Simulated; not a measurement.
# EuBPd3: which magnetic order is lowest, part 2 of 2

Wanted: the moments of EuBPd3 and the energy of each order that was tried.

Plane-wave spin-polarised DFT; first run at r²SCAN with U = 3 eV on Eu f; each input names its own settings.

So far, largest site moment (μB): step 2 (run 1 (ferro +)) 6.82.

## Step 3: Start 2: antiferro q=(0,0,1/2) +−

Level of this step: r²SCAN with U = 3 eV on Eu f; plane-wave spin-polarised DFT, collinear, default PAW files, self-consistent single point.

Wavevectors q are in fractions of the reciprocal vectors of the first cell as typed.

Now an order with opposed moments, at the same cutoff and smearing.

This order needs a doubled cell of 10 atoms.

Input file input.yaml:

```yaml
crystal:
  lattice:
    - [4.196, 0.0, 0.0]
    - [0.0, 4.196, 0.0]
    - [0.0, 0.0, 8.392]
  atoms:
    - { symbol: Eu, position: [0.0, 0.0, 0.0], spin: 7.0 }
    - { symbol: Eu, position: [0.0, 0.0, 0.5], spin: -7.0 }
    - { symbol: B, position: [0.5, 0.5, 0.25] }
    - { symbol: B, position: [0.5, 0.5, 0.75] }
    - { symbol: Pd, position: [0.0, 0.5, 0.25] }
    - { symbol: Pd, position: [0.0, 0.5, 0.75] }
    - { symbol: Pd, position: [0.5, 0.0, 0.25] }
    - { symbol: Pd, position: [0.5, 0.0, 0.75] }
    - { symbol: Pd, position: [0.5, 0.5, 0.0] }
    - { symbol: Pd, position: [0.5, 0.5, 0.5] }
magnetization:
  spin_polarized: true
kpoints:
  mp_grid: { grid: [8, 8, 4] }
hamiltonian:
  xc: r2scan
  hubbard: { sites: [{ species: Eu, l: f, u_eff: 3.0 }] }
scf:
  occupations: { method: fermi_dirac, width: 0.15 }
  lower_state_search: "off"
checkpoint:
  write: ground.run
  compress: false
  write_wavefunctions: false
  write_every: 100000
```

Started as:

```sh
dft run input.yaml --threads 4 --pin off --max-ram 8192MiB --backend cpu --events-out ev --progress --plain --runs-dir out
```

Numbers of over 12 decimals in the logs are rounded to 6 here.

What it wrote:

```text
[...]
Crystal: 10 atoms, lattice volume = 147.753 Å³
Basis set: ecut = 500 eV, 3751 PW (Γ), exchange–correlation on 128×128×256 points (64 copies of the dense FFT grid, shifted against one another)
Bands: 98, of which v1, the nominal top of the filled ones, is band 74 counted from 1 (73 counted from 0)
Symmetry: 16 space group operations
[...]
k-points: 45 of 256
[...]
Starting moments: Σ|m| = 14 μB on 2 of 10 sites
Starting magnetic order: antiferromagnet; a translation exchanges its spin sublattices: spin-degenerate at every k-point
[...]
SCF iter   1: F=-59720.753886 eV  HF=-59801.615575 eV  |F-HF|=8.09e1  |Δ(HF+E_count)|=         —  Δρ=2.34e-1 (↑2.34e-1 ↓2.34e-1)  dr2=1.00e2  dr2_τ=1.27e0  dr2_m=5.82e1  M=0.000 μB ∫|m|=15.785 μB  β_m=1.00  ethr=3.10e-3  ⟨swp⟩=5.9  Hψ=16253  notcnv=0  defer=7
[...]
SCF iter  22: F=-59792.159548 eV  HF=-59792.159548 eV  |F-HF|=2.88e-8  |Δ(HF+E_count)|=   2.06e-8  Δρ=4.07e-6 (↑4.07e-6 ↓4.07e-6)  dr2=5.91e-8  dr2_τ=5.80e-11  dr2_m=1.00e-8  M=0.000 μB ∫|m|=14.245 μB  ethr=2.52e-11  ⟨swp⟩=1.0  Hψ=10186  notcnv=0
SCF 1, on 98 bands, converged in 22 iterations: F = -59792.159548 eV; the run's SCF on all bands comes behind
[...]
SCF converged after 22 iterations
Magnetization: 0.0000 μB (74.0000 up, 74.0000 down)
Absolute magnetization: 14.2525 μB (∫|ρ↑−ρ↓|, with the PAW one-centre terms)
[...]
Per-site moments (μB) at R_I (Å): [(6.818991, 1.223896), (-6.818991, 1.223896), (8.851675263526636e-18, 0.865425), (-5.849911449897e-18, 0.865425), (-5.913149119794801e-17, 0.865425), (5.554035165464893e-17, 0.865425), (-7.798923731783242e-17, 0.865425), (7.439809777453317e-17, 0.865425), (-0.014438, 0.865425), (0.014438, 0.865425)]
Free energy (F): -59792.159548 eV
[...]
Internal energy: -59791.679937 eV  (E = F + TS)
E sigma→0 (E₀):  -59791.919742 eV
Entropy (-TS):   -0.479611 eV (-47.961 meV/atom)
Fermi energy:    19.034053 eV
[...]
--- Band table (eV; the first three rows and the last of 90) ---
  k-point 0 ↑: bands = [... 70 lower, 18.2432, 18.2432, 18.3089, 18.3089, 18.3349, 19.5759, 19.5759, 21.5126, ... 20 higher]
  k-point 1 ↑: bands = [... 70 lower, 18.2371, 18.2371, 18.3316, 18.4052, 18.4052, 19.4293, 19.4293, 21.5325, ... 20 higher]
  k-point 2 ↑: bands = [... 70 lower, 18.2295, 18.2295, 18.3254, 18.9078, 18.9078, 19.0021, 19.0021, 21.5524, ... 20 higher]
  k-point 44 ↓: bands = [... 70 lower, 18.3867, 19.0811, 19.0811, 19.0852, 19.1059, 19.1059, 19.2352, 19.8950, ... 20 higher]
[...]
Bands: 99, of which v1, the nominal top of the filled ones, is band 74 counted from 1 (73 counted from 0)
[...]
SCF iter   2: F=-59792.159548 eV  HF=-59792.159548 eV  |F-HF|=2.15e-9  |Δ(HF+E_count)|=   3.61e-8  Δρ=7.85e-7 (↑7.85e-7 ↓7.85e-7)  dr2=4.33e-9  dr2_τ=1.00e-10  dr2_m=1.02e-10  M=0.000 μB ∫|m|=14.245 μB  ethr=4.05e-11  ⟨swp⟩=7.3  Hψ=16038  notcnv=0
SCF 2 converged in 2 iterations: F = -59792.159548 eV  dr2 = 4.33e-9
[...]
SCF converged after 24 iterations (22 of them on 98 bands)
Magnetization: 0.0000 μB (74.0000 up, 74.0000 down)
Absolute magnetization: 14.2524 μB (∫|ρ↑−ρ↓|, with the PAW one-centre terms)
[...]
Per-site moments (μB) at R_I (Å): [(6.818963, 1.223896), (-6.818963, 1.223896), (-1.1239760544701363e-18, 0.865425), (4.125659271437627e-18, 0.865425), (-6.125190438625793e-17, 0.865425), (5.766079461705252e-17, 0.865425), (-6.060623044343284e-17, 0.865425), (5.701512067422745e-17, 0.865425), (-0.014438, 0.865425), (0.014438, 0.865425)]
Free energy (F): -59792.159548 eV
[...]
Internal energy: -59791.679910 eV  (E = F + TS)
E sigma→0 (E₀):  -59791.919729 eV
Entropy (-TS):   -0.479637 eV (-47.964 meV/atom)
Fermi energy:    19.034057 eV
[...]
--- Band table (eV; the first three rows and the last of 90) ---
  k-point 0 ↑: bands = [... 70 lower, 18.2433, 18.2433, 18.3090, 18.3090, 18.3350, 19.5759, 19.5759, 21.5126, ... 21 higher]
  k-point 1 ↑: bands = [... 70 lower, 18.2372, 18.2372, 18.3316, 18.4052, 18.4052, 19.4293, 19.4293, 21.5325, ... 21 higher]
  k-point 2 ↑: bands = [... 70 lower, 18.2295, 18.2295, 18.3255, 18.9078, 18.9078, 19.0021, 19.0021, 21.5524, ... 21 higher]
  k-point 44 ↓: bands = [... 70 lower, 18.3867, 19.0811, 19.0811, 19.0852, 19.1059, 19.1059, 19.2352, 19.8950, ... 21 higher]
Occupation matrices written to <dir>
```

Wall time 48 s (4 threads of Arm Neoverse V2, shared host); peak memory 1.9 GiB.

Site moment by atom:

```tsv
atom	site moment (μB)
Eu1	6.82
Eu2	-6.82
B3	0.00
B4	0.00
Pd5	0.00
Pd6	0.00
Pd7	0.00
Pd8	0.00
Pd9	-0.01
Pd10	0.01
```

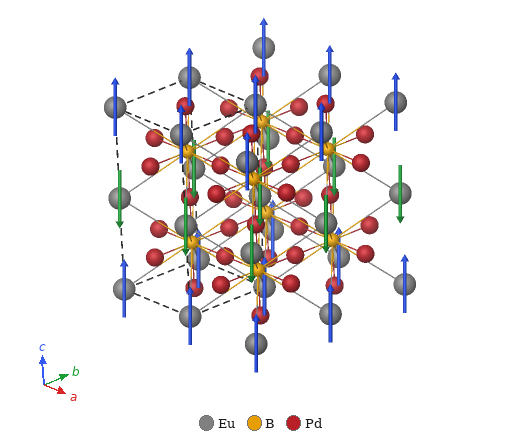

Site moment as arrows, the longest 6.82 μB. Up and down stand for the sign. Arrows give size and sign along the axis of quantisation, drawn up and down the page. The two directions have two colours. 2×2×1 cells are drawn. Some periodic images of atoms are drawn too.

The run ends antiferromagnetic, with moments up to 6.82 μB, 0.527 meV an atom below the first run in free energy.

## Step 4: Run 3 (antiferro q=(0,1/2,1/2) +−)

The density is converged from the given moments; the state reached depends on that start.

The cell is doubled to 10 atoms to hold this order.

This run holds the same structure in another cell (b 4.196 → 8.392 Å, c 8.392 → 5.934 Å, α 90.0 → 45.0°).

input.yaml, the sections that differ from step 3:

```yaml
crystal:
  lattice:
    - [4.196, 0.0, 0.0]
    - [0.0, 8.392, 0.0]
    - [0.0, 4.196, 4.196]
  atoms:
    - { symbol: Eu, position: [0.0, 0.0, 0.0], spin: 7.0 }
    - { symbol: Eu, position: [0.0, 0.5, 0.0], spin: -7.0 }
    - { symbol: B, position: [0.5, 0.0, 0.5] }
    - { symbol: B, position: [0.5, 0.5, 0.5] }
    - { symbol: Pd, position: [0.0, 0.0, 0.5] }
    - { symbol: Pd, position: [0.0, 0.5, 0.5] }
    - { symbol: Pd, position: [0.5, 0.75, 0.5] }
    - { symbol: Pd, position: [0.5, 0.25, 0.5] }
    - { symbol: Pd, position: [0.5, 0.25, 0.0] }
    - { symbol: Pd, position: [0.5, 0.75, 0.0] }
kpoints:
  mp_grid: { grid: [8, 4, 8] }
# magnetization, hamiltonian, scf, checkpoint: as in step 3
```

What it wrote:

```text
[...]
Crystal: 10 atoms, lattice volume = 147.753 Å³
Basis set: ecut = 500 eV, 3787 PW (Γ), exchange–correlation on 128×256×180 points (64 copies of the dense FFT grid, shifted against one another)
Bands: 98, of which v1, the nominal top of the filled ones, is band 74 counted from 1 (73 counted from 0)
Symmetry: 16 space group operations
[...]
k-points: 45 of 256
[...]
k-point 1 ↑: bands = [... 70 lower, 18.1959, 18.2941, 18.3311, 18.4039, 18.4084, 19.0320, 19.8194, 21.2135, ... 21 higher]
  k-point 2 ↑: bands = [... 70 lower, 18.2369, 18.2687, 18.3230, 18.9406, 18.9574, 19.1711, 20.5030, 20.8780, ... 21 higher]
  k-point 44 ↓: bands = [... 70 lower, 18.2126, 18.2978, 18.3576, 19.2142, 19.3806, 19.6044, 19.8807, 20.9332, ... 21 higher]
Occupation matrices written to <dir>
[key lines of the parts left out:]
SCF converged after 25 iterations (23 of them on 98 bands)
Magnetization: 0.0000 μB (74.0000 up, 74.0000 down)
Free energy (F): -59792.165265 eV
Fermi energy:    19.034250 eV
```

Elapsed: 59 s, on 4 threads; peak memory 2 GiB; 3.8 min of CPU time.

Site moment by atom:

```tsv
atom	site moment (μB)
Eu1	6.82
Eu2	-6.82
B3	0.00
B4	0.00
Pd5	0.00
Pd6	0.00
Pd7	0.00
Pd8	0.00
Pd9	0.00
Pd10	0.00
```

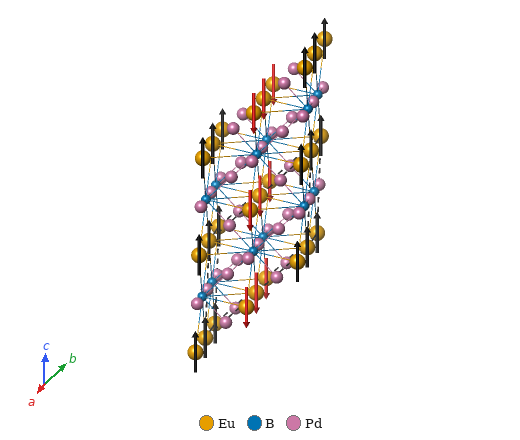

Site moment as arrows, the longest 6.82 μB. Up and down stand for the sign. Arrows give size and sign along the axis of quantisation, drawn up and down the page. The two directions have two colours. 2×1×2 cells are drawn. Some periodic images of atoms are drawn too.

The run ends antiferromagnetic, with moments up to 6.82 μB, 1.10 meV an atom below the first run in free energy.

## Step 5: Order 4, typed as antiferro q=(1/2,1/2,1/2) +−

The cell is doubled to 10 atoms to hold this order.

This run holds the same structure in another cell (a 4.196 → 8.392 Å, b 8.392 → 5.934 Å, α 45.0 → 60.0°, β 90.0 → 45.0°, γ 90.0 → 45.0°).

input.yaml, the sections that differ from step 4:

```yaml
crystal:
  lattice:
    - [8.392, 0.0, 0.0]
    - [4.196, 4.196, 0.0]
    - [4.196, 0.0, 4.196]
  atoms:
    - { symbol: Eu, position: [0.0, 0.0, 0.0], spin: 7.0 }
    - { symbol: Eu, position: [0.5, 0.0, 0.0], spin: -7.0 }
    - { symbol: B, position: [0.75, 0.5, 0.5] }
    - { symbol: B, position: [0.25, 0.5, 0.5] }
    - { symbol: Pd, position: [0.5, 0.5, 0.5] }
    - { symbol: Pd, position: [0.0, 0.5, 0.5] }
    - { symbol: Pd, position: [0.0, 0.0, 0.5] }
    - { symbol: Pd, position: [0.5, 0.0, 0.5] }
    - { symbol: Pd, position: [0.0, 0.5, 0.0] }
    - { symbol: Pd, position: [0.5, 0.5, 0.0] }
kpoints:
  mp_grid: { grid: [4, 8, 8] }
# magnetization, hamiltonian, scf, checkpoint: as in step 4
```

What it wrote:

```text
[...]
Crystal: 10 atoms, lattice volume = 147.753 Å³
Basis set: ecut = 500 eV, 3719 PW (Γ), exchange–correlation on 256×180×180 points (64 copies of the dense FFT grid, shifted against one another)
Bands: 98, of which v1, the nominal top of the filled ones, is band 74 counted from 1 (73 counted from 0)
Symmetry: 48 space group operations
[...]
k-points: 19 of 256
[...]
k-point 1 ↑: bands = [... 70 lower, 18.2282, 18.2324, 18.3682, 18.3682, 19.3825, 19.3825, 19.7274, 20.1508, ... 21 higher]
  k-point 2 ↑: bands = [... 70 lower, 18.2193, 18.2994, 18.9492, 18.9492, 19.0972, 19.0972, 19.1525, 19.9776, ... 21 higher]
  k-point 18 ↓: bands = [... 70 lower, 18.2464, 18.2836, 18.2836, 19.1685, 19.1685, 19.2371, 19.2371, 21.5686, ... 21 higher]
Occupation matrices written to <dir>
[key lines of the parts left out:]
SCF converged after 25 iterations (23 of them on 98 bands)
Magnetization: 0.0000 μB (74.0000 up, 74.0000 down)
Free energy (F): -59792.154498 eV
Fermi energy:    19.033146 eV
```

Elapsed: 32 s, on 4 threads; peak memory 1.6 GiB.

The run ends antiferromagnetic, with moments up to 6.81 μB.

## Step 6: Ranking

Lowest of the starts tried; no proof of the ground state. Ranking, by row:

```tsv
typed order	final state	order kept	energy over the lowest (meV an atom)	energy (meV a magnetic atom)	largest moment (μB)	net moment (μB a cell)	atoms
antiferro q=(0,1/2,1/2) +-	antiferromagnetic	yes	0	0	6.82	0	10
antiferro q=(0,0,1/2) +-	antiferromagnetic	yes	0.572	2.859	6.819	0	10
antiferro q=(1/2,1/2,1/2) +-	antiferromagnetic	yes	1.077	5.384	6.812	0	10
ferro +	ferromagnetic	yes	1.099	5.495	6.817	7.056	5
```

## Step 7: What came out

- lowest state found: antiferromagnetic (typed antiferro q=(0,1/2,1/2) +−)
- largest site moment in that state: 6.82 μB
- net moment a cell in that state: 0 μB
- next state: antiferromagnetic, 2.86 meV a magnetic atom higher

Of the runs that finished, the antiferromagnetic state from the start «antiferro q=(0,1/2,1/2) +−» lies lowest, with moments up to 6.82 μB, 2.9 meV a magnetic atom below the next, another antiferromagnetic state. The moments on Eu change by no more than 1 % between the orders, so they keep their size. These are free energies at a smearing of 0.15 eV; extrapolated to zero width the step to the next state is 4.64 meV a magnetic atom.

What this leaves open: Only free energies at a smearing of 0.15 eV are compared; with states at the Fermi level the differences shift at zero width. Only 4 distinct collinear end states were compared; further patterns, canted and longer-period orders are not in the ranking. The cell is a database entry; whether it is the phase that this substance takes at low temperature was not checked, so the results belong to this structure alone. The program's own search for lower states was off in the run that this rests on. The 4f shell is half filled, so it carries no orbital moment to first order.

[Logs and program files are shortened in this print: banners, set-up blocks, solver, clock and traceback lines can be left out without a mark of their own.]

[Logs are printed without paths, hosts, clocks, repeated set-up lines and the standing remarks that a program may print on its own settings, such as how far it seeks lower states.]

[Hosts, paths, dates, database ids (printed as entryN), source tags and the programs' standing remarks are cut or masked in the printed files.]

[Where a cell is said to come from a database of computed structures, the database is the Materials Project.]
